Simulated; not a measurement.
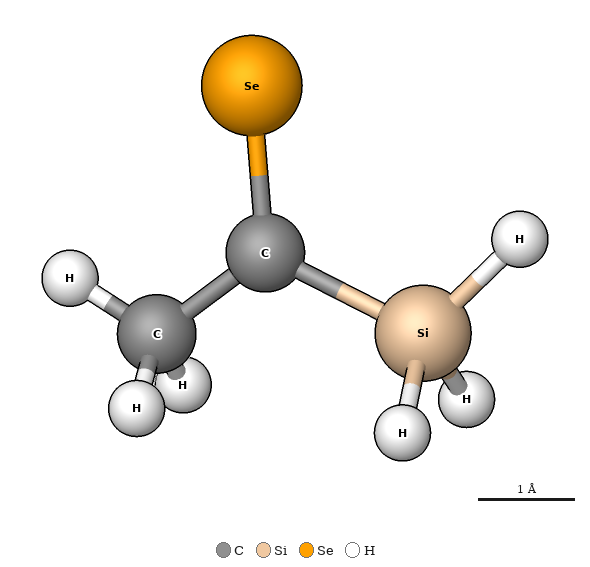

**Figure 1.** The structure as given in the input (ball-and-stick view, seen at a tilt). Bond lengths as drawn: C–C 1.49 Å, C–H 1.09 to 1.10 Å, C–Se 1.76 Å, C–Si 1.88 Å and H–Si 1.48 to 1.49 Å.

# Molecular dynamics of C2H6SeSi (part 1 of 2)

System: C2H6SeSi, SMILES CC([SiH3])=[Se].
Method: UKS BLYP-d3bj/def2-SVP.

The geometry comes from this level: PBE0-D4/def2-TZVP.

Output
```
Functional definition: BLYP
  name "BLYP"
  cite "Becke, Phys. Rev. A 38, 3098 (1988) doi:10.1103/PhysRevA.38.3098"
  cite "Lee, Yang & Parr, Phys. Rev. B 37, 785 (1988) doi:10.1103/PhysRevB.37.785"
  parameter beta = 0.0042
  parameter a = 0.04918
  parameter b = 0.132
  parameter c = 0.2533
  parameter d = 0.349
  exchange = b88_x(beta = beta)
  correlation = lyp_c(a = a, b = b, c = c, d = d)
1206 factors; their error is unknown
mean field evaluation 1: about -75372.0642 eV, gradient 5.1e1 eV
mean field evaluation 2: about -75324.0750 eV, gradient 9.7e1 eV
mean field evaluation 4: about -75384.9592 eV, gradient 1.2e1 eV
mean field evaluation 8: about -75385.7107 eV, gradient 1.4e-1 eV
mean field evaluation 16: about -75385.5615 eV, gradient 1.4e-4 eV
mean field evaluation 32: about -75380.9533 eV, gradient 3.9e0 eV
mean field -75385.56151190 eV, -2770.3682873935 hartree, gradient 2.3e-5 eV, S^2 0.000000; 3 other end points of the search recorded, 0 dependent functions left out
the calculation of the forces begins
reference -75385.56184822 eV, -2770.3682997532 hartree; 33, 33 occupied and 75, 75 virtual orbitals, 1206 factors
md step     0: t =     0.00 fs  T =  1000.0 K  F+E_penalty+E_count = -75386.11357906 eV  E_kin = 1.034080 eV  conserved = -75385.07949907 eV  (83 SCF iters)
these checks for a lower state are left out or cut short: starts, cluster_reference, orbital_swaps, neighbouring_geometries, increment
1206 factors; their error is unknown
mean field -75385.52386809 eV, -2770.3669040090 hartree, gradient 1.4e-5 eV, S^2 0.000000; 0 other end points of the search recorded, 0 dependent functions left out
the calculation of the forces begins
reference -75385.52420429 eV, -2770.3669163639 hartree; 33, 33 occupied and 75, 75 virtual orbitals, 1206 factors
md step     1: t =     0.50 fs  T =   963.6 K  F+E_penalty+E_count = -75386.07512039 eV  E_kin = 0.996425 eV  conserved = -75385.07869570 eV  (34 SCF iters, 3 dispersion substeps)
[... from here on the SCF iterations and repeated set-up lines of each step are left out, up to the last step ...]
md step     2: t =     1.00 fs  T =   866.3 K  F+E_penalty+E_count = -75385.97219685 eV  E_kin = 0.895842 eV  conserved = -75385.07635473 eV  (33 SCF iters, 3 dispersion substeps)
md step     3: t =     1.50 fs  T =   742.3 K  F+E_penalty+E_count = -75385.84100696 eV  E_kin = 0.767553 eV  conserved = -75385.07345392 eV  (34 SCF iters, 3 dispersion substeps)
md step     4: t =     2.00 fs  T =   632.4 K  F+E_penalty+E_count = -75385.72552015 eV  E_kin = 0.653946 eV  conserved = -75385.07157416 eV  (35 SCF iters, 3 dispersion substeps)
md step     5: t =     2.50 fs  T =   563.4 K  F+E_penalty+E_count = -75385.65423121 eV  E_kin = 0.582566 eV  conserved = -75385.07166522 eV  (35 SCF iters, 3 dispersion substeps)
md step     6: t =     3.00 fs  T =   535.1 K  F+E_penalty+E_count = -75385.62643224 eV  E_kin = 0.553304 eV  conserved = -75385.07312776 eV  (35 SCF iters, 3 dispersion substeps)
md step     7: t =     3.50 fs  T =   527.7 K  F+E_penalty+E_count = -75385.62029401 eV  E_kin = 0.545731 eV  conserved = -75385.07456285 eV  (34 SCF iters, 3 dispersion substeps)
md step     8: t =     4.00 fs  T =   520.0 K  F+E_penalty+E_count = -75385.61282605 eV  E_kin = 0.537702 eV  conserved = -75385.07512383 eV  (35 SCF iters, 3 dispersion substeps)
md step     9: t =     4.50 fs  T =   501.1 K  F+E_penalty+E_count = -75385.59304494 eV  E_kin = 0.518170 eV  conserved = -75385.07487513 eV  (35 SCF iters, 3 dispersion substeps)
md step    10: t =     5.00 fs  T =   471.8 K  F+E_penalty+E_count = -75385.56221818 eV  E_kin = 0.487910 eV  conserved = -75385.07430865 eV  (35 SCF iters, 3 dispersion substeps)
md step    11: t =     5.50 fs  T =   438.4 K  F+E_penalty+E_count = -75385.52722679 eV  E_kin = 0.453366 eV  conserved = -75385.07386127 eV  (35 SCF iters, 3 dispersion substeps)
md step    12: t =     6.00 fs  T =   406.5 K  F+E_penalty+E_count = -75385.49413204 eV  E_kin = 0.420404 eV  conserved = -75385.07372832 eV  (35 SCF iters, 3 dispersion substeps)
md step    13: t =     6.50 fs  T =   378.3 K  F+E_penalty+E_count = -75385.46510442 eV  E_kin = 0.391244 eV  conserved = -75385.07386025 eV  (35 SCF iters, 3 dispersion substeps)
md step    14: t =     7.00 fs  T =   353.0 K  F+E_penalty+E_count = -75385.43905022 eV  E_kin = 0.365040 eV  conserved = -75385.07401053 eV  (35 SCF iters, 3 dispersion substeps)
md step    15: t =     7.50 fs  T =   330.1 K  F+E_penalty+E_count = -75385.41518714 eV  E_kin = 0.341342 eV  conserved = -75385.07384476 eV  (35 SCF iters, 3 dispersion substeps)
md step    16: t =     8.00 fs  T =   313.9 K  F+E_penalty+E_count = -75385.39776454 eV  E_kin = 0.324596 eV  conserved = -75385.07316830 eV  (35 SCF iters, 3 dispersion substeps)
md step    17: t =     8.50 fs  T =   315.4 K  F+E_penalty+E_count = -75385.39840704 eV  E_kin = 0.326186 eV  conserved = -75385.07222108 eV  (35 SCF iters, 3 dispersion substeps)
md step    18: t =     9.00 fs  T =   348.4 K  F+E_penalty+E_count = -75385.43198434 eV  E_kin = 0.360262 eV  conserved = -75385.07172214 eV  (35 SCF iters, 3 dispersion substeps)
md step    19: t =     9.50 fs  T =   419.2 K  F+E_penalty+E_count = -75385.50588824 eV  E_kin = 0.433516 eV  conserved = -75385.07237175 eV  (35 SCF iters, 3 dispersion substeps)
md step    20: t =    10.00 fs  T =   518.3 K  F+E_penalty+E_count = -75385.61008198 eV  E_kin = 0.535918 eV  conserved = -75385.07416391 eV  (34 SCF iters, 3 dispersion substeps)
md step    21: t =    10.50 fs  T =   620.0 K  F+E_penalty+E_count = -75385.71740102 eV  E_kin = 0.641082 eV  conserved = -75385.07631944 eV  (34 SCF iters, 3 dispersion substeps)
md step    22: t =    11.00 fs  T =   693.6 K  F+E_penalty+E_count = -75385.79513249 eV  E_kin = 0.717279 eV  conserved = -75385.07785399 eV  (34 SCF iters, 3 dispersion substeps)
md step    23: t =    11.50 fs  T =   717.4 K  F+E_penalty+E_count = -75385.81993865 eV  E_kin = 0.741850 eV  conserved = -75385.07808834 eV  (34 SCF iters, 3 dispersion substeps)
md step    24: t =    12.00 fs  T =   688.1 K  F+E_penalty+E_count = -75385.78841726 eV  E_kin = 0.711590 eV  conserved = -75385.07682692 eV  (33 SCF iters, 3 dispersion substeps)
md step    25: t =    12.50 fs  T =   624.1 K  F+E_penalty+E_count = -75385.71986696 eV  E_kin = 0.645338 eV  conserved = -75385.07452850 eV  (33 SCF iters, 3 dispersion substeps)
md step    26: t =    13.00 fs  T =   557.4 K  F+E_penalty+E_count = -75385.64878960 eV  E_kin = 0.576418 eV  conserved = -75385.07237207 eV  (34 SCF iters, 3 dispersion substeps)
md step    27: t =    13.50 fs  T =   517.9 K  F+E_penalty+E_count = -75385.60719582 eV  E_kin = 0.535578 eV  conserved = -75385.07161757 eV  (35 SCF iters, 3 dispersion substeps)
md step    28: t =    14.00 fs  T =   516.4 K  F+E_penalty+E_count = -75385.60644842 eV  E_kin = 0.533948 eV  conserved = -75385.07250021 eV  (35 SCF iters, 3 dispersion substeps)
md step    29: t =    14.50 fs  T =   541.2 K  F+E_penalty+E_count = -75385.63370056 eV  E_kin = 0.559647 eV  conserved = -75385.07405341 eV  (35 SCF iters, 3 dispersion substeps)
md step    30: t =    15.00 fs  T =   570.7 K  F+E_penalty+E_count = -75385.66529680 eV  E_kin = 0.590145 eV  conserved = -75385.07515216 eV  (35 SCF iters, 3 dispersion substeps)
md step    31: t =    15.50 fs  T =   587.7 K  F+E_penalty+E_count = -75385.68315080 eV  E_kin = 0.607760 eV  conserved = -75385.07539094 eV  (35 SCF iters, 3 dispersion substeps)
md step    32: t =    16.00 fs  T =   586.5 K  F+E_penalty+E_count = -75385.68152408 eV  E_kin = 0.606498 eV  conserved = -75385.07502624 eV  (35 SCF iters, 3 dispersion substeps)
md step    33: t =    16.50 fs  T =   570.2 K  F+E_penalty+E_count = -75385.66408966 eV  E_kin = 0.589586 eV  conserved = -75385.07450384 eV  (35 SCF iters, 3 dispersion substeps)
md step    34: t =    17.00 fs  T =   544.9 K  F+E_penalty+E_count = -75385.63766125 eV  E_kin = 0.563519 eV  conserved = -75385.07414193 eV  (35 SCF iters, 3 dispersion substeps)
md step    35: t =    17.50 fs  T =   515.8 K  F+E_penalty+E_count = -75385.60742156 eV  E_kin = 0.533377 eV  conserved = -75385.07404464 eV  (35 SCF iters, 3 dispersion substeps)
md step    36: t =    18.00 fs  T =   484.6 K  F+E_penalty+E_count = -75385.57522883 eV  E_kin = 0.501104 eV  conserved = -75385.07412476 eV  (35 SCF iters, 3 dispersion substeps)
md step    37: t =    18.50 fs  T =   451.3 K  F+E_penalty+E_count = -75385.54087223 eV  E_kin = 0.466726 eV  conserved = -75385.07414604 eV  (35 SCF iters, 3 dispersion substeps)
md step    38: t =    19.00 fs  T =   417.5 K  F+E_penalty+E_count = -75385.50554641 eV  E_kin = 0.431725 eV  conserved = -75385.07382117 eV  (34 SCF iters, 3 dispersion substeps)
md step    39: t =    19.50 fs  T =   389.5 K  F+E_penalty+E_count = -75385.47585288 eV  E_kin = 0.402821 eV  conserved = -75385.07303186 eV  (35 SCF iters, 3 dispersion substeps)
md step    40: t =    20.00 fs  T =   380.0 K  F+E_penalty+E_count = -75385.46503227 eV  E_kin = 0.392950 eV  conserved = -75385.07208205 eV  (35 SCF iters, 3 dispersion substeps)
md step    41: t =    20.50 fs  T =   402.5 K  F+E_penalty+E_count = -75385.48794163 eV  E_kin = 0.416250 eV  conserved = -75385.07169207 eV  (34 SCF iters, 3 dispersion substeps)
md step    42: t =    21.00 fs  T =   462.1 K  F+E_penalty+E_count = -75385.55036621 eV  E_kin = 0.477873 eV  conserved = -75385.07249312 eV  (34 SCF iters, 3 dispersion substeps)
md step    43: t =    21.50 fs  T =   547.1 K  F+E_penalty+E_count = -75385.64010344 eV  E_kin = 0.565705 eV  conserved = -75385.07439867 eV  (35 SCF iters, 3 dispersion substeps)
md step    44: t =    22.00 fs  T =   630.5 K  F+E_penalty+E_count = -75385.72856653 eV  E_kin = 0.652011 eV  conserved = -75385.07655534 eV  (35 SCF iters, 3 dispersion substeps)
md step    45: t =    22.50 fs  T =   682.4 K  F+E_penalty+E_count = -75385.78358518 eV  E_kin = 0.705697 eV  conserved = -75385.07788769 eV  (35 SCF iters, 3 dispersion substeps)
md step    46: t =    23.00 fs  T =   684.6 K  F+E_penalty+E_count = -75385.78562135 eV  E_kin = 0.707951 eV  conserved = -75385.07767036 eV  (63 SCF iters, 3 dispersion substeps)
md step    47: t =    23.50 fs  T =   640.8 K  F+E_penalty+E_count = -75385.73858763 eV  E_kin = 0.662665 eV  conserved = -75385.07592305 eV  (35 SCF iters, 3 dispersion substeps)
md step    48: t =    24.00 fs  T =   575.8 K  F+E_penalty+E_count = -75385.66901410 eV  E_kin = 0.595385 eV  conserved = -75385.07362944 eV  (35 SCF iters, 3 dispersion substeps)
md step    49: t =    24.50 fs  T =   521.0 K  F+E_penalty+E_count = -75385.61103640 eV  E_kin = 0.538746 eV  conserved = -75385.07229059 eV  (34 SCF iters, 3 dispersion substeps)
these checks for a lower state are left out or cut short: starts, cluster_reference, orbital_swaps, neighbouring_geometries, increment
1206 factors; their error is unknown
mean field -75385.03926247 eV, -2770.3490950808 hartree, gradient 1.8e-5 eV, S^2 0.000000; 0 other end points of the search recorded, 0 dependent functions left out
the calculation of the forces begins
reference -75385.03959735 eV, -2770.3491073874 hartree; 33, 33 occupied and 75, 75 virtual orbitals, 1206 factors
1206 factors; their error is unknown
mean field evaluation 416: about -75371.5738 eV, gradient 5.0e1 eV
mean field -75385.03926247 eV, -2770.3490950808 hartree, gradient 1.9e-5 eV, S^2 0.000000; 3 other end points of the search recorded, 0 dependent functions left out
the calculation of the forces begins
reference -75385.03959735 eV, -2770.3491073874 hartree; 33, 33 occupied and 75, 75 virtual orbitals, 1206 factors
md step    50: t =    25.00 fs  T =   495.0 K  F+E_penalty+E_count = -75385.58459211 eV  E_kin = 0.511910 eV  conserved = -75385.07268216 eV  (62 SCF iters, 3 dispersion substeps)
```

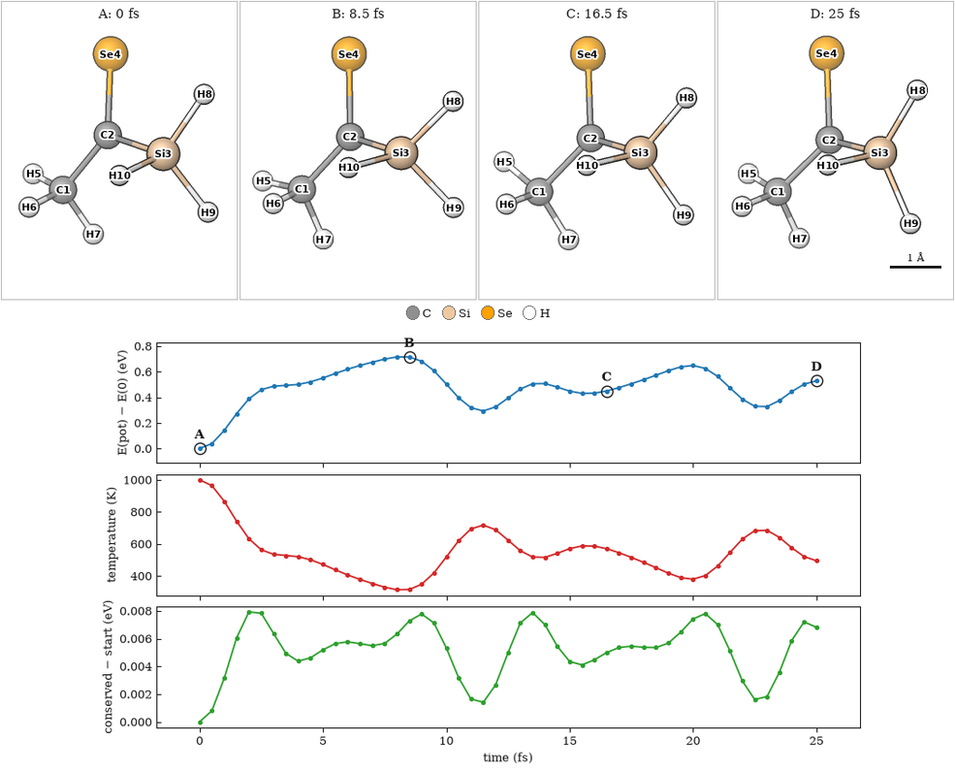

**Figure 2.** Frames of the molecular dynamics (ball-and-stick, seen at a tilt) above the curves, on which the letters mark them. The trajectory kept here has 51 frames over 25 fs. The temperature starts at 1000 K, ranges from 314 to 1000 K and averages 535 K over the second half. The potential energy ends 0.529 eV above its first value. The conserved quantity stays within 0.0079 eV. After an unweighted best fit of the last frame on the first, the root-mean-square displacement is 0.18 Å, and H9 has moved furthest (0.30 Å).

```
Total energy: -75385.58492699 eV, -2770.3691478821 hartree
Atom 0 at    -0.432360     1.352466    -0.425502 Å, force     2.565226    -0.361590     2.219946 eV/Å
Atom 1 at    -0.520572    -0.140813    -0.463138 Å, force     1.369036    -0.853888    -0.051847 eV/Å
Atom 2 at     0.627387    -1.148400     0.724882 Å, force     0.164368     0.984091    -0.024196 eV/Å
Atom 3 at    -1.087143    -1.066838    -1.905658 Å, force    -0.361278     0.203533     0.067039 eV/Å
Atom 4 at    -0.923567     1.738461    -1.226840 Å, force    -1.542246     1.492273    -3.223684 eV/Å
Atom 5 at     0.695838     1.745141    -0.441984 Å, force    -1.889838    -0.757185     0.221943 eV/Å
Atom 6 at    -0.962173     1.806702     0.428361 Å, force     0.240495    -0.073107     0.669061 eV/Å
Atom 7 at     0.662677    -2.595659     0.343909 Å, force    -0.271070     0.019412     0.436152 eV/Å
Atom 8 at     0.467757    -0.632060     2.145879 Å, force    -0.316015    -0.613073    -0.025639 eV/Å
Atom 9 at     2.017291    -0.611103     0.495753 Å, force     0.041323    -0.040466    -0.288775 eV/Å
Dipole moment:     0.062521     0.217202     0.201907 e Å
```

Trajectory as extended XYZ (Å, eV, eV/Å), 21 of the 51 frames kept, from step=0 to step=50
```
10
Properties=species:S:1:pos:R:3:forces:R:3 step=0 time_fs=0.0 energy=-75386.11358 temperature=1000.0
C    -0.4524    1.3049   -0.4279    0.0023  -0.0042   0.0013
C    -0.3491   -0.1733   -0.5696    0.2379   0.0700   0.3806
Si    0.6275   -1.1211    0.7322    0.0854  -0.0652   0.1148
Se   -1.1015   -1.0592   -1.8970   -0.4914  -0.5436  -0.8609
H    -1.0377    1.7564   -1.2292   -0.2913   0.2582  -0.3921
H     0.5498    1.7508   -0.4144    0.4776   0.2586   0.0201
H    -0.9044    1.5580    0.5391   -0.2114   0.1668   0.4718
H     0.6338   -2.5701    0.4394    0.0186  -0.2445  -0.0222
H     0.0159   -0.8593    2.0655   -0.0855   0.0287   0.2546
H     2.0182   -0.5871    0.7621    0.2577   0.0752   0.0319
10
Properties=species:S:1:pos:R:3:forces:R:3 step=2 time_fs=1.0 energy=-75385.97220 temperature=866.3
C    -0.4591    1.3000   -0.4350    2.6812  -0.1289   1.8480
C    -0.3545   -0.1763   -0.5615    0.0475   0.1720   0.2056
Si    0.6264   -1.1204    0.7281    0.3751  -0.1280   0.3946
Se   -1.1002   -1.0588   -1.8964   -0.5022  -0.5733  -0.8754
H    -1.0104    1.7767   -1.1652   -1.4684   1.1056  -2.3746
H     0.6031    1.7548   -0.4117   -1.0011  -0.3660  -0.0023
H    -0.9140    1.6018    0.5142   -0.0914  -0.0120   0.7218
H     0.6273   -2.5858    0.4784    0.0465  -0.0819  -0.1048
H     0.0012   -0.8863    2.0731    0.0620   0.1029   0.0939
H     2.0393   -0.5715    0.7238   -0.1492  -0.0904   0.0931
10
Properties=species:S:1:pos:R:3:forces:R:3 step=5 time_fs=2.5 energy=-75385.65423 temperature=563.4
C    -0.4648    1.2923   -0.4425    4.1026   0.1773   3.0845
C    -0.3625   -0.1807   -0.5492   -0.2400   0.3320  -0.0982
Si    0.6252   -1.1194    0.7222    0.7041  -0.3211   0.8065
Se   -1.0984   -1.0583   -1.8956   -0.5052  -0.6114  -0.8664
H    -0.9973    1.8285   -1.1147   -1.9124   1.4723  -3.4298
H     0.6631    1.7535   -0.4077   -2.0965  -0.7733  -0.0337
H    -0.9293    1.6666    0.4898    0.2225  -0.3940   0.7158
H     0.6184   -2.6103    0.5349    0.0892   0.1990  -0.2298
H    -0.0193   -0.9248    2.0856    0.2680   0.2169  -0.1475
H     2.0672   -0.5501    0.6682   -0.6323  -0.2977   0.1985
10
Properties=species:S:1:pos:R:3:forces:R:3 step=8 time_fs=4.0 energy=-75385.61283 temperature=520.0
C    -0.4635    1.2853   -0.4449    2.4442   2.3923   1.6570
C    -0.3710   -0.1844   -0.5370   -0.4890   0.4023  -0.3982
Si    0.6244   -1.1187    0.7169    0.8601  -0.5735   1.1411
Se   -1.0967   -1.0579   -1.8950   -0.4941  -0.6351  -0.8217
H    -1.0216    1.9079   -1.1327   -0.2630  -0.3328  -1.5325
H     0.6795    1.7362   -0.4044   -2.2406  -0.7873  -0.0515
H    -0.9399    1.7229    0.4803    0.5179  -0.8078   0.3760
H     0.6114   -2.6305    0.5864    0.1291   0.4263  -0.3572
H    -0.0342   -0.9586    2.0952    0.4187   0.3332  -0.3136
H     2.0818   -0.5350    0.6169   -0.8834  -0.4176   0.3006
```

Run time: the run behind this (10 atoms in its input) took 1.7 min of wall time on 4 threads of Arm Neoverse V1. The command was `dft run in.yaml --threads 4 --pin off --events-out ev --progress --plain --max-ram 10444MiB`. The host was shared, so the time is rough. The program was a development build.
